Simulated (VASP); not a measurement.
# Mesh, vacuum, cutoff and functional for a few sheets of PtS2, part 2 of 5

Aim: find which settings matter for a slab model of a few sheets of PtS2, and what they cost.

VASP 6.6.1, plane waves and PAW; the level of theory is named at each step.

So far, highest filled level below the vacuum (eV): step 2 (the base run) 5.72; step 3 (another mesh, mesh points along a 3, k-mesh 3×3×1) 5.97.

### 4. Another mesh, mesh points along a 6, k-mesh 6×6×1

Level of this step: PBE; plane waves and PAW (S, Pt) (VASP).

INCAR

```
SYSTEM = PtS2
PREC = Normal
ENCUT = 350
EDIFF = 1E-06
NELM = 120
ISMEAR = 0
SIGMA = 0.05
LREAL = .FALSE.
ALGO = Normal
GGA = PE
NBANDS = 28
LORBIT = 11
LWAVE = .FALSE.
LCHARG = .FALSE.
KPAR = 4
IDIPOL = 3
LDIPOL = .TRUE.
DIPOL = 0.5 0.5 0.5
LVHAR = .TRUE.
LVACPOTAV = .TRUE.
```

POSCAR

```
PtS2
1.0
    3.5432000000      0.0000000000      0.0000000000
   -1.7716000000      3.0685012110      0.0000000000
    0.0000000000      0.0000000000     22.3264152000
S Pt
4 2
Direct
    0.3333333330      0.6666666670      0.6640750460
    0.6666666670      0.3333333330      0.5616127750
    0.3333333330      0.6666666670      0.4383872250
    0.6666666670      0.3333333330      0.3359249540
    0.0000000000      0.0000000000      0.6128439110
    0.0000000000      0.0000000000      0.3871560890
```

KPOINTS

```
Automatic mesh
0
Gamma
6 6 1
0 0 0
```

Potentials, in the order of the species: S and Pt (PBE family, release 64).

The run is started by

```bash
> mpirun -np 4 vasp_std
```

What it wrote:

```text
[... set-up lines as in an earlier step ...]
 entering main loop
       N       E                     dE             d eps       ncg     rms          rms(c)
DAV:   1     0.281366222906E+03    0.28137E+03   -0.14750E+04   392   0.941E+02
DAV:   2    -0.746136763758E+01   -0.28883E+03   -0.28014E+03   528   0.224E+02
DAV:   3    -0.326234654517E+02   -0.25162E+02   -0.24634E+02   448   0.739E+01
DAV:   4    -0.333869717034E+02   -0.76351E+00   -0.75997E+00   532   0.137E+01
[...]
DAV:  21    -0.305583732441E+02    0.66759E-04   -0.10548E-04   488   0.420E-02    0.882E-02
DAV:  22    -0.305583625848E+02    0.10659E-04   -0.20218E-05   476   0.190E-02    0.329E-02
DAV:  23    -0.305583619560E+02    0.62876E-06   -0.12471E-06   264   0.551E-03
 [... a notice as in an earlier step ...]

   1 F= -.30558362E+02 E0= -.30558362E+02  d E =-.200066E-13
```

It took 13 s on 4 MPI ranks of Intel Xeon Platinum 8259CL at 2.50GHz (Skylake/Cascade Lake), shared host; peak memory 0.69 GiB.

Parts of OUTCAR (step 4):

```text
  Total        7.3087450      7.3087450      6.3481315      0.0000000      0.0000000     -0.0000000
  in kB       48.2405700     48.2405700     41.9001456      0.0000000      0.0000000     -0.0000000
  external PRESSURE =      46.1270952 kB  Pullay stress =       0.0000000 kB

 POSITION                                       TOTAL-FORCE (eV/Angst)
 -----------------------------------------------------------------------------------
     -0.00000      2.04567     14.82642         0.000000     -0.000000      1.405692
      1.77160      1.02283     12.53880        -0.000000     -0.000000     -1.150846
     -0.00000      2.04567      9.78762         0.000000      0.000000      1.150846
      1.77160      1.02283      7.50000        -0.000000      0.000000     -1.405692
      0.00000      0.00000     13.68261         0.000000     -0.000000     -0.115245
      0.00000      0.00000      8.64381         0.000000      0.000000      0.115245
 -----------------------------------------------------------------------------------
    total drift:                                0.000000      0.000000      0.000000

  FREE ENERGIE OF THE ION-ELECTRON SYSTEM (eV)
  ---------------------------------------------------
  free  energy   TOTEN  =       -30.5583619560 eV

  energy  without entropy=      -30.5583619560  energy(sigma->0) =      -30.55836196

[... 1 part as in an earlier step ...]

[... 2 further parts left out ...]
[key lines of the parts left out:]
E-fermi :   0.0698
```

Against the base run its depth below the vacuum changes by +0.01 eV and the energy by +0.0 meV an atom.

### 5. Another mesh, mesh points along a 12, k-mesh 12×12×1

INCAR is that of step 4.

POSCAR is that of step 4.

KPOINTS

```
Automatic mesh
0
Gamma
12 12 1
0 0 0
```

The run is started by

```bash
> mpirun -np 4 vasp_std
```

What it wrote:

```text
[... set-up lines as in an earlier step ...]
 entering main loop
       N       E                     dE             d eps       ncg     rms          rms(c)
DAV:   1     0.285176104965E+03    0.28518E+03   -0.14862E+04  1064   0.944E+02
DAV:   2    -0.676623263456E+01   -0.29194E+03   -0.28317E+03  1448   0.225E+02
DAV:   3    -0.326477685266E+02   -0.25882E+02   -0.25415E+02  1264   0.736E+01
DAV:   4    -0.333887777573E+02   -0.74101E+00   -0.73753E+00  1444   0.135E+01
[...]
DAV:  21    -0.305582169726E+02    0.12933E-04   -0.19632E-05  1312   0.182E-02    0.405E-02
DAV:  22    -0.305582140475E+02    0.29252E-05   -0.50747E-06  1196   0.946E-03    0.124E-02
DAV:  23    -0.305582136706E+02    0.37691E-06   -0.44177E-07   640   0.311E-03
 [... a notice as in an earlier step ...]

   1 F= -.30558214E+02 E0= -.30558214E+02  d E =-.167940E-16
```

The job ended after 22 s (4 MPI ranks; peak memory 0.81 GiB).

OUTCAR, selected parts (step 5):

```text
  Total        7.3142758      7.3142758      6.3592556      0.0000000     -0.0000000      0.0000000
  in kB       48.2770749     48.2770749     41.9735691      0.0000000     -0.0000000      0.0000000
  external PRESSURE =      46.1759063 kB  Pullay stress =       0.0000000 kB

 POSITION                                       TOTAL-FORCE (eV/Angst)
 -----------------------------------------------------------------------------------
     -0.00000      2.04567     14.82642        -0.000000      0.000000      1.405075
      1.77160      1.02283     12.53880         0.000000     -0.000000     -1.152196
     -0.00000      2.04567      9.78762         0.000000     -0.000000      1.152196
      1.77160      1.02283      7.50000         0.000000     -0.000000     -1.405075
      0.00000      0.00000     13.68261        -0.000000      0.000000     -0.114421
      0.00000      0.00000      8.64381        -0.000000      0.000000      0.114421
 -----------------------------------------------------------------------------------
    total drift:                                0.000000      0.000000      0.000000

  FREE ENERGIE OF THE ION-ELECTRON SYSTEM (eV)
  ---------------------------------------------------
  free  energy   TOTEN  =       -30.5582136706 eV

  energy  without entropy=      -30.5582136706  energy(sigma->0) =      -30.55821367

[... 1 part as in an earlier step ...]

[... 2 further parts left out ...]
[key lines of the parts left out:]
E-fermi :   0.1522
```

Against the base run its depth below the vacuum changes by -0.05 eV and the energy by +0.0 meV an atom.

### 6. The series together

Times are for 4 MPI ranks of Intel Xeon Platinum 8259CL at 2.50GHz (Skylake/Cascade Lake), shared host. Results by setting:

```
no.  mesh points along a  highest filled level below the vacuum (eV)  energy at zero smearing (eV)  time  memory (GiB)
  1                    3                                       5.974                        -30.73   7 s          0.45
  2                    6                                       5.735                        -30.56  13 s          0.69
  3                   12                                       5.679                        -30.56  22 s          0.81
```

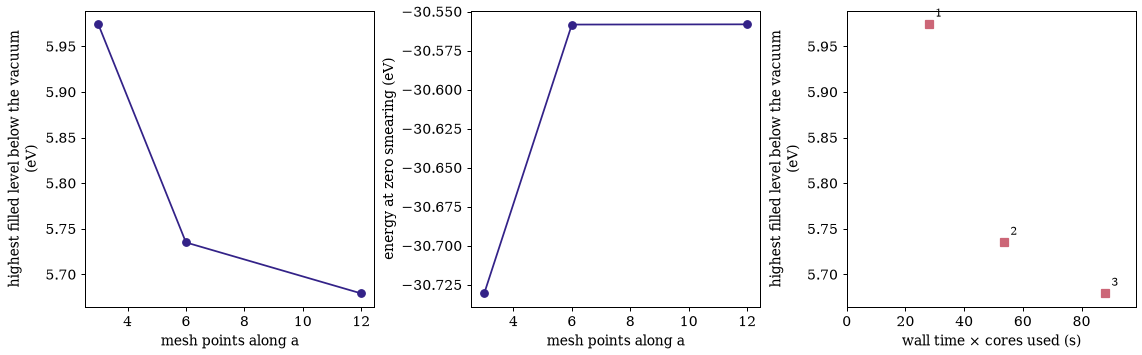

The series as plots; the last panel sets the first result against cost, with the runs numbered as in the table.

### 7. Another vacuum, vacuum width 5

Too little vacuum lets the faces of neighbouring images overlap, and too much only costs plane waves.

INCAR is that of step 5.

POSCAR

```
PtS2
1.0
    3.5432000000      0.0000000000      0.0000000000
   -1.7716000000      3.0685012110      0.0000000000
    0.0000000000      0.0000000000     12.3264152019
S Pt
4 2
Direct
    0.3333333330      0.6666666670      0.7971835315
    0.6666666670      0.3333333330      0.6115971167
    0.3333333330      0.6666666670      0.3884028833
    0.6666666670      0.3333333330      0.2028164685
    0.0000000000      0.0000000000      0.7043903250
    0.0000000000      0.0000000000      0.2956096750
```

KPOINTS

```
Automatic mesh
0
Gamma
9 9 1
0 0 0
```

The run is started by

```bash
> mpirun -np 4 vasp_std
```

What it wrote:

```text
[... set-up lines as in an earlier step ...]
 entering main loop
       N       E                     dE             d eps       ncg     rms          rms(c)
DAV:   1     0.225964628599E+03    0.22596E+03   -0.16492E+04   672   0.102E+03
DAV:   2    -0.183450194959E+02   -0.24431E+03   -0.23682E+03   856   0.233E+02
DAV:   3    -0.330291313138E+02   -0.14684E+02   -0.14152E+02   780   0.606E+01
DAV:   4    -0.334009481487E+02   -0.37182E+00   -0.37121E+00   900   0.104E+01
DAV:   5    -0.334097862778E+02   -0.88381E-02   -0.88367E-02   860   0.158E+00    0.282E+01
DAV:   6    -0.309691062561E+02    0.24407E+01   -0.15432E+01   712   0.311E+01    0.182E+01
DAV:   7    -0.306580077470E+02    0.31110E+00   -0.35525E+00   708   0.159E+01    0.721E+00
DAV:   8    -0.305790752257E+02    0.78933E-01   -0.21765E-01   776   0.343E+00    0.178E+00
DAV:   9    -0.305626639501E+02    0.16411E-01   -0.67100E-02   760   0.212E+00    0.415E-01
DAV:  10    -0.305633903497E+02   -0.72640E-03   -0.64782E-03   816   0.459E-01    0.478E-01
DAV:  11    -0.305634047757E+02   -0.14426E-04   -0.10246E-04   936   0.582E-02    0.445E-01
DAV:  12    -0.305648570365E+02   -0.14523E-02   -0.59969E-03   748   0.415E-01    0.714E-01
DAV:  13    -0.305639096840E+02    0.94735E-03   -0.16606E-03   752   0.321E-01    0.425E-01
DAV:  14    -0.305638126660E+02    0.97018E-04   -0.33598E-04   760   0.883E-02    0.286E-01
DAV:  15    -0.305637036600E+02    0.10901E-03   -0.18445E-04   764   0.560E-02    0.123E-01
DAV:  16    -0.305636940151E+02    0.96449E-05   -0.15696E-05   848   0.196E-02    0.807E-02
DAV:  17    -0.305636876290E+02    0.63861E-05   -0.14477E-05   760   0.164E-02    0.310E-02
DAV:  18    -0.305636873600E+02    0.26906E-06   -0.68518E-06   792   0.117E-02
 -----------------------------------------------------------------------------
|                                                                             |
|           W    W    AA    RRRRR   N    N  II  N    N   GGGG   !!!           |
|           W    W   A  A   R    R  NN   N  II  NN   N  G    G  !!!           |
|           W    W  A    A  R    R  N N  N  II  N N  N  G       !!!           |
|           W WW W  AAAAAA  RRRRR   N  N N  II  N  N N  G  GGG   !            |
|           WW  WW  A    A  R   R   N   NN  II  N   NN  G    G                |
|           W    W  A    A  R    R  N    N  II  N    N   GGGG   !!!           |
|                                                                             |
|     The minimum charge density times volume of the cell along the axis      |
|     of the dipole correction is larger 1E-1, which could mean that your     |
|     workfunction is not accurate as there is no field free region in        |
|     your cell. Please consider either increasing the size of your cell      |
|     along the dipole correction (vacuum dimension) or perhaps               |
|     increasing the precision of your calculation.                           |
|                                                                             |
 -----------------------------------------------------------------------------

 [... a notice as in an earlier step ...]

   1 F= -.30563687E+02 E0= -.30563687E+02  d E =-.108299E-10
 -----------------------------------------------------------------------------
|                                                                             |
|           W    W    AA    RRRRR   N    N  II  N    N   GGGG   !!!           |
|           W    W   A  A   R    R  NN   N  II  NN   N  G    G  !!!           |
|           W    W  A    A  R    R  N N  N  II  N N  N  G       !!!           |
|           W WW W  AAAAAA  RRRRR   N  N N  II  N  N N  G  GGG   !            |
|           WW  WW  A    A  R   R   N   NN  II  N   NN  G    G                |
|           W    W  A    A  R    R  N    N  II  N    N   GGGG   !!!           |
|                                                                             |
|     The minimum charge density times volume of the cell along the axis      |
|     of the dipole correction is larger 1E-1, which could mean that your     |
|     workfunction is not accurate as there is no field free region in        |
|     your cell. Please consider either increasing the size of your cell      |
|     along the dipole correction (vacuum dimension) or perhaps               |
|     increasing the precision of your calculation.                           |
|                                                                             |
 -----------------------------------------------------------------------------

 [... a notice as in an earlier step ...]
```

Run time: 7.6 s. Hardware: 4 MPI ranks; peak memory 0.57 GiB.

OUTCAR, selected parts (step 7):

```text
   ENCUT  =  350.0 eV  25.72 Ry    5.07 a.u.   5.40  5.40 18.80*2*pi/ulx,y,z

   NELECT =      44.0000    total number of electrons

 dipolmoment           0.000000      0.000000     -0.000000 electrons x Angstroem

 E-fermi :   4.5451

 k-point     1 :       0.0000    0.0000    0.0000
  band No.  band energies     occupation
    ...
     18       3.2336      2.00000
     19       3.2337      2.00000
     20       3.3298      2.00000
     21       3.3298      2.00000
     22       3.9898      2.00000
     23       7.0912      0.00000
     24       7.0913      0.00000
     25       7.3297      0.00000
     26       7.3297      0.00000
     27       9.2218      0.00000
    ...

  Total        7.3162122      7.3162122      6.3391122      0.0000000      0.0000000      0.0000000
  in kB       87.4657681     87.4657681     75.7844778      0.0000000      0.0000000      0.0000000
  external PRESSURE =      83.5720046 kB  Pullay stress =       0.0000000 kB

 POSITION                                       TOTAL-FORCE (eV/Angst)
 -----------------------------------------------------------------------------------
     -0.00000      2.04567      9.82642         0.000000      0.000000      1.407804
      1.77160      1.02283      7.53880         0.000000     -0.000000     -1.154135
     -0.00000      2.04567      4.78762         0.000000     -0.000000      1.154135
      1.77160      1.02283      2.50000        -0.000000     -0.000000     -1.407804
      0.00000      0.00000      8.68261        -0.000000     -0.000000     -0.114407
      0.00000      0.00000      3.64381        -0.000000      0.000000      0.114407
 -----------------------------------------------------------------------------------
    total drift:                                0.000000      0.000000      0.000000

  FREE ENERGIE OF THE ION-ELECTRON SYSTEM (eV)
  ---------------------------------------------------
  free  energy   TOTEN  =       -30.5636873600 eV

  energy  without entropy=      -30.5636873600  energy(sigma->0) =      -30.56368736

[... 2 parts as in an earlier step ...]

[... 14 further parts left out ...]
```

Numbers from this step:

```yaml
electronic_cycles: 18
fermi_energy: 4.545 eV
gap_on_the_k_mesh: 1.237 eV
least_direct_gap_on_the_k_mesh: 1.503 eV
```

Force by atom:

```
atom  x (eV/Å)  y (eV/Å)  z (eV/Å)  size
  S1      0.00      0.00      1.41  1.41
  S2      0.00      0.00     -1.15  1.15
  S3      0.00      0.00      1.15  1.15
  S4      0.00      0.00     -1.41  1.41
 Pt5      0.00      0.00     -0.11  0.11
 Pt6      0.00      0.00      0.11  0.11
```

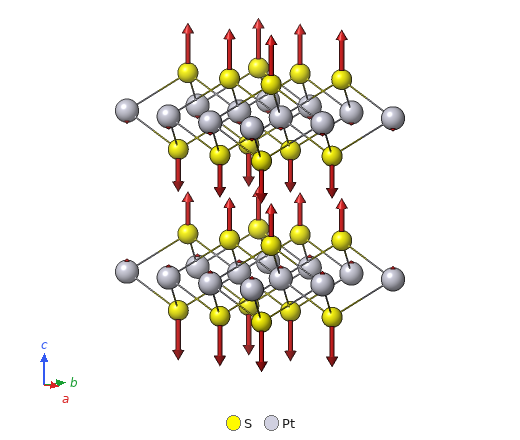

Force as arrows, the longest 1.41 eV/Å. 3×2×1 cells are drawn. Some periodic images of atoms are drawn too.

The program found no flat vacuum in this gap and printed no vacuum level, so no level below the vacuum can be given.

### 8. Another vacuum, vacuum width 8

INCAR is that of step 7.

POSCAR

```
PtS2
1.0
    3.5432000000      0.0000000000      0.0000000000
   -1.7716000000      3.0685012110      0.0000000000
    0.0000000000      0.0000000000     15.3264152019
S Pt
4 2
Direct
    0.3333333330      0.6666666670      0.7390126819
    0.6666666670      0.3333333330      0.5897530426
    0.3333333330      0.6666666670      0.4102469574
    0.6666666670      0.3333333330      0.2609873181
    0.0000000000      0.0000000000      0.6643828630
    0.0000000000      0.0000000000      0.3356171370
```

KPOINTS is that of step 7.

The run is started by

```bash
> mpirun -np 4 vasp_std
```

What it wrote:

```text
[... set-up lines as in an earlier step ...]
 entering main loop
       N       E                     dE             d eps       ncg     rms          rms(c)
DAV:   1     0.251435778309E+03    0.25144E+03   -0.15916E+04   680   0.991E+02
DAV:   2    -0.137395825013E+02   -0.26518E+03   -0.25667E+03   860   0.230E+02
DAV:   3    -0.328489700679E+02   -0.19109E+02   -0.18746E+02   780   0.674E+01
DAV:   4    -0.333932909097E+02   -0.54432E+00   -0.54265E+00   904   0.122E+01
[...]
DAV:  21    -0.305587102325E+02    0.27867E-04   -0.30696E-05   780   0.231E-02    0.971E-02
DAV:  22    -0.305586986745E+02    0.11558E-04   -0.31350E-05   740   0.226E-02    0.225E-02
DAV:  23    -0.305586985437E+02    0.13074E-06   -0.20785E-06   620   0.655E-03
 [... a notice as in an earlier step ...]

   1 F= -.30558699E+02 E0= -.30558699E+02  d E =-.281024E-13
```

Run time: 12 s. Hardware: 4 MPI ranks; peak memory 0.63 GiB; 46 s of CPU time.

OUTCAR, selected parts (step 8):

```text
  Total        7.3074994      7.3074994      6.3378655      0.0000000      0.0000000      0.0000000
  in kB       70.2614032     70.2614032     60.9383997      0.0000000      0.0000000      0.0000000
  external PRESSURE =      67.1537354 kB  Pullay stress =       0.0000000 kB

 POSITION                                       TOTAL-FORCE (eV/Angst)
 -----------------------------------------------------------------------------------
     -0.00000      2.04567     11.32642         0.000000      0.000000      1.403716
      1.77160      1.02283      9.03880        -0.000000      0.000000     -1.152657
     -0.00000      2.04567      6.28762         0.000000      0.000000      1.152657
      1.77160      1.02283      4.00000        -0.000000     -0.000000     -1.403716
      0.00000      0.00000     10.18261         0.000000      0.000000     -0.114850
      0.00000      0.00000      5.14381        -0.000000     -0.000000      0.114850
 -----------------------------------------------------------------------------------
    total drift:                                0.000000      0.000000      0.000000

  FREE ENERGIE OF THE ION-ELECTRON SYSTEM (eV)
  ---------------------------------------------------
  free  energy   TOTEN  =       -30.5586985437 eV

  energy  without entropy=      -30.5586985437  energy(sigma->0) =      -30.55869854

[... 1 part as in an earlier step ...]

[... 2 further parts left out ...]
[key lines of the parts left out:]
E-fermi :   2.6099
```

Against the base run its depth below the vacuum changes by -0.03 eV and the energy by -0.0 meV an atom.

[end of part 2 of 5]

[Lines on the potential files, build, host, timing and source positions are cut from VASP's logs without a mark.]

[Logs are printed without paths, hosts, clocks, repeated set-up lines and the standing remarks that a program may print on its own settings, such as how far it seeks lower states.]

[Hosts, paths, dates, database ids (printed as entryN), source tags and the programs' standing remarks are cut or masked in the printed files.]

[Runs that stopped without an error message from VASP are left out.]

[In band tables of VASP the shares of atoms and orbitals are scaled to a sum of 1 inside the atoms' spheres.]
